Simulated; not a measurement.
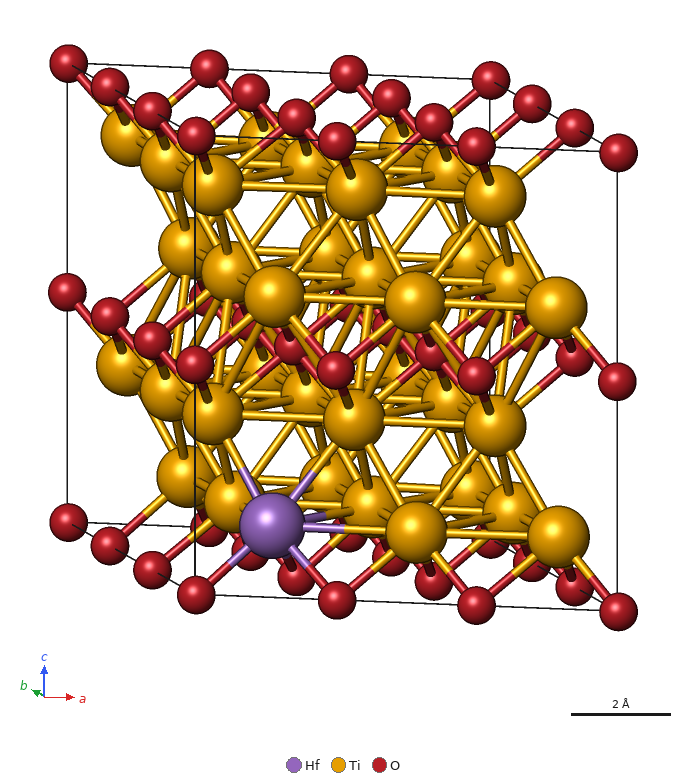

*The starting structure (ball-and-stick view of the cell of the calculation, seen slightly off an axis). An atom can appear more than once, as a periodic image.*

Near neighbours in the periodic cell (some may lie outside the picture): Hf has 3 O at 2.10 to 2.21 Å and 12 Ti at 2.65 to 3.15 Å; Ti has 3 O at 2.11 to 2.15 Å and 12 Ti at 2.65 to 3.19 Å; Ti has 1 Hf at 2.65 to 3.15 Å, 3 O at 2.07 to 2.21 Å and 11 Ti at 2.63 to 3.19 Å; O has 1 Hf at 2.10 to 2.21 Å and 5 Ti at 2.08 to 2.18 Å; O has 6 Ti at 2.07 to 2.21 Å.

# HfTi₃₅O₁₈: geometry relaxation (part 1 of 4)

The run: geometry relaxation of HfTi₃₅O₁₈ (defect cell, 54 atoms in the cell). Method and program: DFT PBE, scalar-relativistic, plane waves, PAW, spin-polarised.

The structure derives from an entry of the Crystallography Open Database.

Input file:
```yaml
crystal:
  lattice:
    - [8.7582, 0.0, 0.0]
    - [-4.3791, 7.584824, 0.0]
    - [0.0, 0.0, 9.426]
  atoms:
    - { symbol: Hf, position: [0.2183271231, 0.1167609504, 0.1390958291], spin: 0.5 }
    - { symbol: Ti, position: [0.222222, 0.111111, 0.63937] }
    - { symbol: Ti, position: [0.2258877283, 0.4341426112, 0.1408746768] }
    - { symbol: Ti, position: [0.222222, 0.444444, 0.63937] }
    - { symbol: Ti, position: [0.2183015026, 0.7794472245, 0.141541069] }
    - { symbol: Ti, position: [0.222222, 0.777778, 0.63937] }
    - { symbol: Ti, position: [0.5568944549, 0.1062369574, 0.1386527164] }
    - { symbol: Ti, position: [0.555556, 0.111111, 0.63937] }
    - { symbol: Ti, position: [0.5542852774, 0.4431839977, 0.1407033508] }
    - { symbol: Ti, position: [0.555556, 0.444444, 0.63937] }
    - { symbol: Ti, position: [0.555556, 0.777778, 0.13937] }
    - { symbol: Ti, position: [0.555556, 0.777778, 0.63937] }
    - { symbol: Ti, position: [0.897317695, 0.1215880532, 0.1386053175] }
    - { symbol: Ti, position: [0.888889, 0.111111, 0.63937] }
    - { symbol: Ti, position: [0.888889, 0.444444, 0.13937] }
    - { symbol: Ti, position: [0.888889, 0.444444, 0.63937] }
    - { symbol: Ti, position: [0.8890471574, 0.7776102018, 0.1344503847] }
    - { symbol: Ti, position: [0.888889, 0.777778, 0.63937] }
    - { symbol: Ti, position: [0.1100341863, 0.2221901536, 0.3620311587] }
    - { symbol: Ti, position: [0.1117429467, 0.2283912301, 0.8601540972] }
    - { symbol: Ti, position: [0.111111, 0.555556, 0.36063] }
    - { symbol: Ti, position: [0.111111, 0.555556, 0.86063] }
    - { symbol: Ti, position: [0.1068704462, 0.8832577766, 0.3641409291] }
    - { symbol: Ti, position: [0.1212488092, 0.8955224037, 0.8628181733] }
    - { symbol: Ti, position: [0.4445842579, 0.2221667029, 0.3615079587] }
    - { symbol: Ti, position: [0.4518859189, 0.2263664709, 0.8625890157] }
    - { symbol: Ti, position: [0.444444, 0.555556, 0.36063] }
    - { symbol: Ti, position: [0.444444, 0.555556, 0.86063] }
    - { symbol: Ti, position: [0.444444, 0.888889, 0.36063] }
    - { symbol: Ti, position: [0.444444, 0.888889, 0.86063] }
    - { symbol: Ti, position: [0.777778, 0.222222, 0.36063] }
    - { symbol: Ti, position: [0.777778, 0.222222, 0.86063] }
    - { symbol: Ti, position: [0.777778, 0.555556, 0.36063] }
    - { symbol: Ti, position: [0.777778, 0.555556, 0.86063] }
    - { symbol: Ti, position: [0.777778, 0.888889, 0.36063] }
    - { symbol: Ti, position: [0.777778, 0.888889, 0.86063] }
    - { symbol: O, position: [0.0048413646, 0.0058235427, -0.002330955], spin: 0.5 }
    - { symbol: O, position: [0.0, 0.0, 0.5] }
    - { symbol: O, position: [0.0, 0.333333, 0.0] }
    - { symbol: O, position: [0.0, 0.333333, 0.5] }
    - { symbol: O, position: [0.0, 0.666667, 0.0] }
    - { symbol: O, position: [0.0, 0.666667, 0.5] }
    - { symbol: O, position: [0.337034641, 0.0016907123, -0.0009651161], spin: 0.5 }
    - { symbol: O, position: [0.333333, 0.0, 0.5] }
    - { symbol: O, position: [0.3422734618, 0.3363285822, -0.0025327153], spin: 0.5 }
    - { symbol: O, position: [0.333333, 0.333333, 0.5] }
    - { symbol: O, position: [0.333333, 0.666667, 0.0] }
    - { symbol: O, position: [0.333333, 0.666667, 0.5] }
    - { symbol: O, position: [0.666667, 0.0, 0.0] }
    - { symbol: O, position: [0.666667, 0.0, 0.5] }
    - { symbol: O, position: [0.666667, 0.333333, 0.0] }
    - { symbol: O, position: [0.666667, 0.333333, 0.5] }
    - { symbol: O, position: [0.666667, 0.666667, 0.0] }
    - { symbol: O, position: [0.666667, 0.666667, 0.5] }
magnetization:
  spin_polarized: true
basis:
  ecutwfc: 420
  fft_grid_basis: typed
kpoints:
  mp_grid: { grid: [3, 3, 1] }
hamiltonian:
  xc: pbe
  pseudopotentials: { kind: paw }
scf:
  occupations: { method: gaussian, width: 0.05 }
output:
  forces: true
  stress: false
  eigenvalues: false
  bader: false
  write_density: false
  volumetric_format: npy
  populations: true
relax:
  adjacent_minimum: "off"
  max_steps: 30
  f_tol: 0.05
```

Hardware: 8 threads of Intel Xeon (Granite Rapids), 32 GiB of memory available, shared host.

Launch command:
```bash
dft run input.yaml --threads 8 --pin off --max-ram 16384MiB --backend cpu --events-out ev --progress --plain --runs-dir out
```

What the program printed:
```
settings of this run that can trade accuracy for cost: output.eigenvalues: false. Do not mix this run's numbers with those of runs without the same settings; the input reference describes each key
Engine: dft, x86_64-unknown-linux-gnu
Pseudopotentials: kind: paw
Pseudopotential: Hf, paw, valence charge 26, recommended cutoff 420 eV (normal), Hf.paw
Pseudopotential: Ti, paw, valence charge 12, recommended cutoff 420 eV (normal), Ti.paw
Pseudopotential: O, paw, valence charge 6, recommended cutoff 420 eV (normal), O.paw
Functional definition: PBE
  parameter kappa = 0.804
  parameter beta = 0.06672455060314922
  exchange = pbe_x(kappa = kappa, mu = beta*pi^2/3)
  correlation = pbe_c(beta = beta)
Crystal: 54 atoms, lattice volume = 626.164 Å³
Basis set: ecut = 420 eV, 12253 PW (Γ), exchange–correlation on 120×120×128 points (8 copies of the dense FFT grid, shifted against one another)
Bands: 334, of which v1, the nominal top of the filled ones, is band 277 counted from 1 (276 counted from 0)
Symmetry: 1 space group operations
Space group: P1 (ITA 1), of the structure as read, at distance tolerance 8.6e-5 Å
Magnetic group: BNS 1.1 (UNI 1), of the structure as read, at distance tolerance 8.6e-5 Å
k-points: 5 of 9 (time reversal used)
Non-local potential: Hf, projectors of the file, l = 0: 3, l = 1: 2, l = 2: 2, l = 3: 3
Non-local potential: Ti, projectors of the file, l = 0: 3, l = 1: 2, l = 2: 3, l = 3: 1
Non-local potential: O, projectors of the file, l = 0: 2, l = 1: 2, l = 2: 1
PAW form: soft (Blöchl's): semilocal exchange-correlation on the pseudo side does not see the compensation charge
PAW one-centre angular grid: Hf, 590 points (default); XC on 64 Gauss nodes
PAW one-centre angular grid: Ti, 590 points (default); XC on 64 Gauss nodes
PAW one-centre angular grid: O, 110 points (default); XC on 64 Gauss nodes
Initial density: superposition of atomic densities (chi_scale 0.1, normalization cell, long waves kept (reshape's long-wave potential 0.29 eV rms))
Starting moments: Σ|m| = 2 μB on 4 of 54 sites
Initial wavefunctions: pseudopotential atomic-orbital guess
Functional: x = pbe(κ = 0.804, μ = 0.2195149727645171), c = pbe(β = 0.06672455060314922)
SCF iter   1: F=—  HF=-113563.064296 eV  |F-HF|=—  |Δ(HF+E_count)|=         —  Δρ=1.03e-1 (↑1.03e-1 ↓9.88e-2)  dr2=5.39e2  dr2_m=3.63e-1  M=0.336 μB ∫|m|=0.685 μB  β_m=0.30  ethr=3.10e-3  ⟨swp⟩=5.0  Hψ=11468  notcnv=0  defer=20
Mixer restart at iter 1: flushing history
preconditioner: auto → Kerker (q_TF=auto, 2.673 Å⁻¹)  [metal: Δε(μ)=0.028 eV  Ē_g=7.008 eV  σ=0.050 eV  W_gap=0.29  n_scr=212 (ndim 8)  ℏωp=24.2 eV  f_vac=0.000  D(μ)=23.64/eV (n_scr^D=210)]
spin=Collinear: Kerker preconditioning applied to the charge; magnetization (m = ρ↑ − ρ↓) channel mixes plain (no charge-response kernel on spin).
SCF iter   2: F=—  HF=-113506.215616 eV  |F-HF|=—  |Δ(HF+E_count)|=    5.68e1  Δρ=3.99e-2 (↑3.99e-2 ↓3.66e-2)  dr2=1.47e2  dr2_m=2.40e-1  M=0.157 μB ∫|m|=0.506 μB  β_m=0.37  ethr=3.10e-3  ⟨swp⟩=3.8  Hψ=6287  notcnv=0  defer=464
SCF iter   3: F=—  HF=-113487.333926 eV  |F-HF|=—  |Δ(HF+E_count)|=    1.89e1  Δρ=2.46e-2 (↑2.40e-2 ↓2.46e-2)  dr2=6.51e1  dr2_m=9.84e-2  M=0.052 μB ∫|m|=0.326 μB  β_m=0.55  ethr=3.10e-3  ⟨swp⟩=2.6  Hψ=5288  notcnv=0  defer=501
SCF iter   4: F=—  HF=-113474.304723 eV  |F-HF|=—  |Δ(HF+E_count)|=    1.30e1  Δρ=1.11e-2 (↑1.11e-2 ↓1.10e-2)  dr2=7.50e0  dr2_m=1.13e-3  M=-0.015 μB ∫|m|=0.081 μB  β_m=0.58  ethr=3.10e-3  ⟨swp⟩=3.1  Hψ=6044  notcnv=0  defer=504
SCF iter   5: F=—  HF=-113473.399602 eV  |F-HF|=—  |Δ(HF+E_count)|=   9.05e-1  Δρ=8.74e-3 (↑8.70e-3 ↓8.74e-3)  dr2=3.36e0  dr2_m=2.38e-3  M=-0.014 μB ∫|m|=0.040 μB  β_m=0.56  ethr=1.35e-3  ⟨swp⟩=3.2  Hψ=6746  notcnv=0  defer=504
SCF iter   6: F=—  HF=-113473.251100 eV  |F-HF|=—  |Δ(HF+E_count)|=   1.49e-1  Δρ=4.25e-3 (↑4.24e-3 ↓4.25e-3)  dr2=8.91e-1  dr2_m=1.02e-3  M=-0.009 μB ∫|m|=0.027 μB  β_m=0.60  ethr=6.07e-4  ⟨swp⟩=3.4  Hψ=5890  notcnv=0  defer=504
SCF iter   7: F=—  HF=-113473.178925 eV  |F-HF|=—  |Δ(HF+E_count)|=         —  Δρ=1.98e-3 (↑1.96e-3 ↓1.98e-3)  dr2=2.06e-1  dr2_m=1.55e-4  M=-0.002 μB ∫|m|=0.013 μB  β_m=0.60  ethr=1.61e-4  ⟨swp⟩=3.2  Hψ=4882  notcnv=0  defer=504
SCF iter   8: F=—  HF=-113473.170951 eV  |F-HF|=—  |Δ(HF+E_count)|=   7.97e-3  Δρ=1.14e-3 (↑1.13e-3 ↓1.14e-3)  dr2=5.71e-2  dr2_m=2.27e-5  M=-0.000 μB ∫|m|=0.007 μB  β_m=0.54  ethr=3.71e-5  ⟨swp⟩=2.0  Hψ=4556  notcnv=0  defer=504
SCF iter   9: F=—  HF=-113473.172865 eV  |F-HF|=—  |Δ(HF+E_count)|=   1.91e-3  Δρ=4.51e-4 (↑4.34e-4 ↓4.51e-4)  dr2=7.42e-3  dr2_m=1.34e-5  M=-0.000 μB ∫|m|=0.006 μB  β_m=0.77  ethr=1.03e-5  ⟨swp⟩=2.0  Hψ=6227  notcnv=0  defer=504
SCF iter  10: F=—  HF=-113473.177179 eV  |F-HF|=—  |Δ(HF+E_count)|=   4.31e-3  Δρ=5.16e-4 (↑5.16e-4 ↓5.11e-4)  dr2=1.40e-2  dr2_m=1.56e-6  M=0.000 μB ∫|m|=0.003 μB  β_m=0.62  ethr=1.34e-6  ⟨swp⟩=2.0  Hψ=6112  notcnv=0  defer=504
SCF iter  11: F=—  HF=-113473.175539 eV  |F-HF|=—  |Δ(HF+E_count)|=   1.64e-3  Δρ=1.27e-4 (↑1.27e-4 ↓1.25e-4)  dr2=8.42e-4  dr2_m=3.05e-7  M=0.000 μB ∫|m|=0.001 μB  β_m=0.62  ethr=1.34e-6  ⟨swp⟩=2.0  Hψ=4492  notcnv=0  defer=504
SCF iter  12: F=—  HF=-113473.175658 eV  |F-HF|=—  |Δ(HF+E_count)|=   1.19e-4  Δρ=7.46e-5 (↑7.37e-5 ↓7.46e-5)  dr2=3.21e-4  dr2_m=1.42e-8  M=0.000 μB ∫|m|=0.001 μB  β_m=0.58  ethr=1.52e-7  ⟨swp⟩=2.0  Hψ=6161  notcnv=0  defer=504
SCF iter  13: F=—  HF=-113473.175715 eV  |F-HF|=—  |Δ(HF+E_count)|=   5.76e-5  Δρ=3.55e-5 (↑3.52e-5 ↓3.55e-5)  dr2=8.02e-5  dr2_m=6.83e-9  M=0.000 μB ∫|m|=0.000 μB  β_m=0.65  ethr=5.80e-8  ⟨swp⟩=2.0  Hψ=6110  notcnv=0  defer=504
SCF iter  14: F=-113473.175675 eV  HF=-113473.175730 eV  |F-HF|=5.47e-5  |Δ(HF+E_count)|=   1.46e-5  Δρ=3.11e-5 (↑3.10e-5 ↓3.11e-5)  dr2=5.84e-5  dr2_m=1.38e-9  M=0.000 μB ∫|m|=0.000 μB  ethr=1.13e-8  ⟨swp⟩=1.8  Hψ=9508  notcnv=0
WARN: the starting moments were not kept: the SCF closed with an absolute magnetisation of 2.4e-4 μB, where they sum to 2 μB in size (4 sites). That is at most 0.1 of that sum. Measured as dr2_m measures the in/out step, that magnetisation stands 1.0e-9 eV from none, at or under the dr2_threshold of 6.3e-5 eV: it is no larger than a step whose dr2_m would equal this threshold. The system may hold no moment; this SCF shows only that its start led to no more than that. To try another start: raise the starting moments (crystal.atoms[].spin, magnetization.per_species, magnetization.initial_magnetization, or on a non-collinear deck that types none of these the spinor_matrix: blocks that start its atoms; where the total moment is fixed, keep their sum and leave initial_magnetization as it is; typed ones take the place of any that the run laid by itself, positive ones on a crystal's lanthanoids without a Hubbard term where scf.initial_density.shell_occupations: [] is typed) or, if the notice of its spin-set hold's release reads "site moments contracting" or "site moments show no strong build", lengthen the hold (scf.mixing.spin_hold: { on: { confirm: 4 } }). Each may lead to a state that holds a moment. A second SCF, from the converged charge density, with the starting moments and any scf.initial_density.shell_occupations laid on it anew, would have followed, and was not run: the deck does not ask for one (magnetization.retry_lost_moments is false, the default). To let it run, set magnetization.retry_lost_moments: true and run the deck again, where that key's refused combinations let it; where memory then withholds it, that run's warning says so.
SCF 1 converged in 14 iterations: F = -113473.175675 eV  dr2 = 5.84e-5
  greatest PAW one-centre occupation: 0.999 electrons in one spin orbital (limit 2), on the Ti atom at site 25 (counted from 0), in its partial waves of l = 0
relax step   1: F+E_penalty+E_count = -113473.17567507 eV  Δ(F+E_penalty+E_count) = +0.000e0 eV  max|allowed force component| = 2.065e0 eV/Å  Δτ_max = 0.0000 Å  (14 SCF iters, dr2 threshold 6.25e-5 eV, accepted)
Initial density: handed on by an earlier stage of this run
Starting moments: Σ|m| = 2 μB on 4 of 54 sites; this step starts from the density that it was given
Initial wavefunctions: those handed on with the density
iter 1 solved again at ethr=1.17e-3 eV; its pass at ethr=3.10e-3 eV (dr2=6.46e0 eV) is discarded
SCF iter   1: F=—  HF=-113475.243250 eV  |F-HF|=—  |Δ(HF+E_count)|=         —  Δρ=9.49e-3 (↑9.25e-3 ↓9.49e-3)  dr2=6.48e0  dr2_m=2.78e-2  M=-0.004 μB ∫|m|=0.049 μB  β_m=0.30  ethr=1.17e-3  ⟨swp⟩=1.0  Hψ=12804  notcnv=0  defer=264
preconditioner: auto → Kerker (q_TF=auto, 2.673 Å⁻¹)  [metal: Δε(μ)=0.045 eV  Ē_g=8.348 eV  σ=0.050 eV  W_gap=0.46  n_scr=212 (ndim 8)  ℏωp=24.2 eV  f_vac=0.000  D(μ)=23.28/eV (n_scr^D=198)]
spin=Collinear: Kerker preconditioning applied to the charge; magnetization (m = ρ↑ − ρ↓) channel mixes plain (no charge-response kernel on spin).
SCF iter   2: F=—  HF=-113474.842538 eV  |F-HF|=—  |Δ(HF+E_count)|=   4.01e-1  Δρ=5.47e-3 (↑5.34e-3 ↓5.47e-3)  dr2=1.84e0  dr2_m=1.49e-2  M=-0.002 μB ∫|m|=0.036 μB  β_m=0.39  ethr=1.17e-3  ⟨swp⟩=2.0  Hψ=3466  notcnv=0  defer=480
SCF iter   3: F=—  HF=-113474.639929 eV  |F-HF|=—  |Δ(HF+E_count)|=   2.03e-1  Δρ=3.31e-3 (↑3.31e-3 ↓3.30e-3)  dr2=9.41e-1  dr2_m=4.40e-3  M=-0.001 μB ∫|m|=0.020 μB  β_m=0.48  ethr=3.32e-4  ⟨swp⟩=2.0  Hψ=4790  notcnv=0  defer=480
SCF iter   4: F=—  HF=-113474.447955 eV  |F-HF|=—  |Δ(HF+E_count)|=   1.92e-1  Δρ=1.49e-3 (↑1.46e-3 ↓1.49e-3)  dr2=1.34e-1  dr2_m=5.58e-5  M=0.000 μB ∫|m|=0.003 μB  β_m=0.48  ethr=1.70e-4  ⟨swp⟩=2.0  Hψ=4892  notcnv=0  defer=480
SCF iter   5: F=—  HF=-113474.428890 eV  |F-HF|=—  |Δ(HF+E_count)|=   1.91e-2  Δρ=9.55e-4 (↑8.89e-4 ↓9.55e-4)  dr2=2.49e-2  dr2_m=2.16e-4  M=0.000 μB ∫|m|=0.004 μB  β_m=0.58  ethr=2.42e-5  ⟨swp⟩=2.0  Hψ=4352  notcnv=0  defer=480
SCF iter   6: F=—  HF=-113474.431285 eV  |F-HF|=—  |Δ(HF+E_count)|=   2.40e-3  Δρ=4.04e-4 (↑4.04e-4 ↓4.03e-4)  dr2=4.45e-3  dr2_m=4.61e-5  M=0.000 μB ∫|m|=0.002 μB  β_m=0.59  ethr=4.49e-6  ⟨swp⟩=2.0  Hψ=6112  notcnv=0  defer=480
SCF iter   7: F=—  HF=-113474.433734 eV  |F-HF|=—  |Δ(HF+E_count)|=   2.45e-3  Δρ=2.26e-4 (↑2.26e-4 ↓2.20e-4)  dr2=2.79e-3  dr2_m=4.42e-6  M=0.000 μB ∫|m|=0.001 μB  β_m=0.67  ethr=8.03e-7  ⟨swp⟩=2.0  Hψ=5407  notcnv=0  defer=480
SCF iter   8: F=—  HF=-113474.433894 eV  |F-HF|=—  |Δ(HF+E_count)|=   1.60e-4  Δρ=1.32e-4 (↑1.32e-4 ↓1.31e-4)  dr2=1.00e-3  dr2_m=5.58e-7  M=0.000 μB ∫|m|=0.000 μB  β_m=0.71  ethr=5.03e-7  ⟨swp⟩=2.0  Hψ=3874  notcnv=0  defer=480
SCF iter   9: F=—  HF=-113474.433715 eV  |F-HF|=—  |Δ(HF+E_count)|=   1.78e-4  Δρ=7.22e-5 (↑7.21e-5 ↓7.22e-5)  dr2=2.57e-4  dr2_m=2.39e-8  M=0.000 μB ∫|m|=0.000 μB  β_m=0.64  ethr=1.81e-7  ⟨swp⟩=2.0  Hψ=4492  notcnv=0  defer=480
SCF iter  10: F=—  HF=-113474.433776 eV  |F-HF|=—  |Δ(HF+E_count)|=   6.06e-5  Δρ=4.80e-5 (↑4.79e-5 ↓4.80e-5)  dr2=1.04e-4  dr2_m=3.39e-9  M=0.000 μB ∫|m|=0.000 μB  β_m=0.56  ethr=4.63e-8  ⟨swp⟩=2.0  Hψ=6112  notcnv=0  defer=480
SCF iter  11: F=-113474.433726 eV  HF=-113474.433769 eV  |F-HF|=4.24e-5  |Δ(HF+E_count)|=   7.40e-6  Δρ=2.40e-5 (↑2.39e-5 ↓2.40e-5)  dr2=4.72e-5  dr2_m=1.89e-10  M=0.000 μB ∫|m|=0.000 μB  ethr=1.81e-8  ⟨swp⟩=2.0  Hψ=7628  notcnv=0
the starting moments were not kept: the SCF closed with an absolute magnetisation of 3.6e-5 μB, where they sum to 2 μB in size (4 sites). That is at most 0.1 of that sum. Measured as dr2_m measures the in/out step, that magnetisation stands 2.4e-11 eV from none, at or under the dr2_threshold of 1.0e-4 eV: it is no larger than a step whose dr2_m would equal this threshold.
SCF 2 converged in 11 iterations: F = -113474.433726 eV  dr2 = 4.72e-5
  greatest PAW one-centre occupation: 0.999 electrons in one spin orbital (limit 2), on the Ti atom at site 29 (counted from 0), in its partial waves of l = 0
relax step   2: F+E_penalty+E_count = -113474.43372612 eV  Δ(F+E_penalty+E_count) = -1.258e0 eV  max|allowed force component| = 9.495e-1 eV/Å  Δτ_max = 0.1845 Å  (11 SCF iters, dr2 threshold 1.00e-4 eV, accepted)
```

The run behind this (54 atoms in its input) took 2.2 min on 8 threads of Intel Xeon 6975P-C (Granite Rapids). The machine was shared, and the program was a development build.
